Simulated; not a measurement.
Consider BaTiO3, space group P4mm.

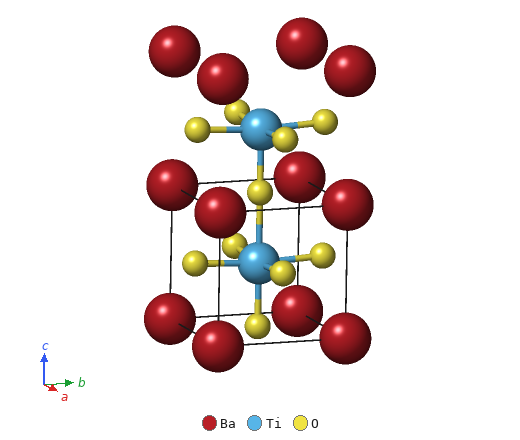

The structure (barium red, titanium blue, oxygen yellow). 1×1×2 cells are drawn. Some periodic images of atoms are drawn too.

```
Ba Ti O
1.0
     4.07825    0.00000    0.00000
     0.00000    4.07825    0.00000
     0.00000    0.00000    4.09680
Ba Ti O
1 1 3
Direct
  0.00000 0.00000 0.00000
  0.50000 0.50000 0.49000
  0.00000 0.50000 0.51700
  0.50000 0.00000 0.51700
  0.50000 0.50000 0.01900
```

Level of theory: DFT, PBE, plane-wave PAW, default files, scalar-relativistic, independent-particle optical response without local fields. Run with response mesh 6×6×6, line width 0.1 eV, cutoff 420 eV, fixed occupations. The atoms keep their fractional positions in the strained cell; they aren't relaxed. Excitons and phonon-assisted transitions are missing, and so are local fields; PBE gaps are as a rule too small, which pulls the onset down and ε∞ up.

The database entry behind the starting cell differs from later determinations by our own check (c/a about 0.6 % short), so it need not match the best structure at ambient conditions.

**Question.** Predict the Im ε against photon energy.

Light drives vertical transitions, so the absorption sets in only above the least direct gap, 2.00 eV, apart from the broadening. Distinct peaks of the Im ε (E ∥ x or y) stand at 3.80, 6.50 and 8.45 eV; the one at 3.8 eV is strongest. It passes 3 % of its top at 2.05 eV.

Table of Im ε by photon energy; read off at these points:

```csv
photon energy (eV),E ∥ x or y,E ∥ z
1.50,0,0
2.00,0.240,9.5e-4
2.50,3.26,1.17
3.00,5.26,3.68
3.50,8.00,7.85
3.80,10.5,11.2
4.00,9.43,10.1
4.50,4.08,4.78
5.00,2.96,3.47
5.50,2.83,3.14
6.00,3.34,3.58
6.50,4.64,4.63
7.00,3.80,3.82
7.50,3.41,3.65
8.00,4.67,5.09
8.15,5.08,5.35
8.50,5.19,5.24
9.00,3.67,3.98
9.50,4.47,4.36
10.00,4.22,4.03
10.50,2.81,2.84
11.00,2.66,2.68
11.50,2.57,2.56
12.00,1.45,1.50
12.50,1.04,1.05
```

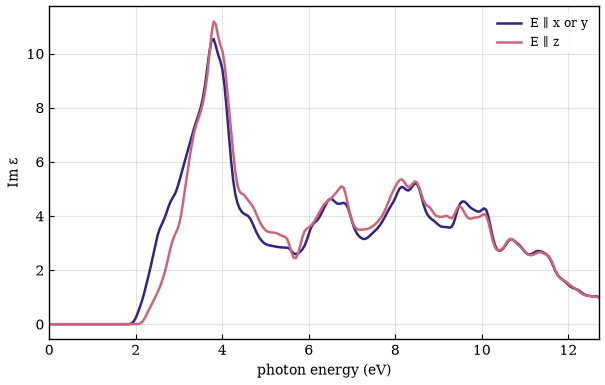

Im ε, plotted against photon energy.

Cost of the run (SCF and optical response, PBE, BaTiO3, 5 atoms, k-mesh 6×6×6, cutoff 420 eV, dense mesh 6×6×6): 29 s of wall time on 4 threads of Intel Xeon 6975P-C (Granite Rapids), shared host.

[Logs are printed without paths, hosts, clocks, repeated set-up lines and the standing remarks that a program may print on its own settings, such as how far it seeks lower states.]

[Hosts, paths, dates, database ids (printed as entryN), source tags and the programs' standing remarks are cut or masked in the printed files.]
